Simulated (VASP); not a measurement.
# Vibrational modes of TiO₂

Anatase (TiO₂, space group I4₁/amd, No. 141). The arrows show how the atoms move in two of the vibrations at the zone centre; half a period later all arrows turn round. Modes computed with r²SCAN in VASP (6 × 6 × 6 k-points), at the computed lattice constants.

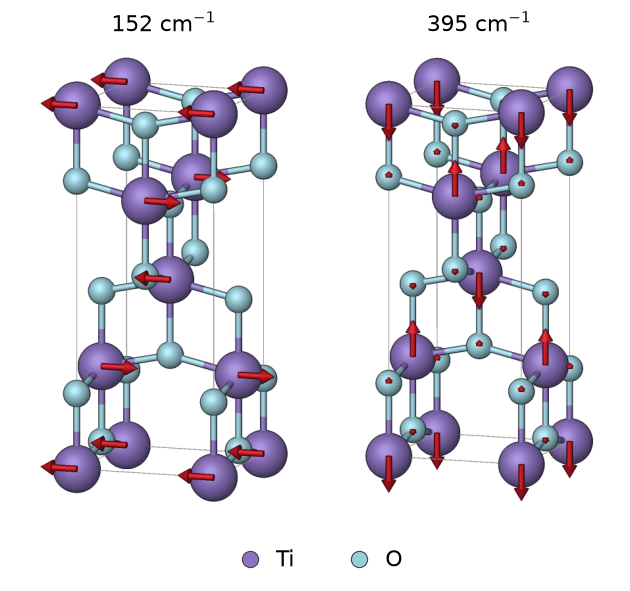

The mode at 152 cm⁻¹ is twofold, so the motion can also point elsewhere; in it Ti has 99 % of the kinetic energy. The mode at 395 cm⁻¹: Ti has 98 % of the kinetic energy.

Run time: 3.9 min on 8 MPI ranks of Intel Xeon 6975P-C (Granite Rapids), shared host (VASP, finite displacements, r2SCAN, TiO2, 6 atoms, k-mesh 6×6×6, cutoff 520 eV).
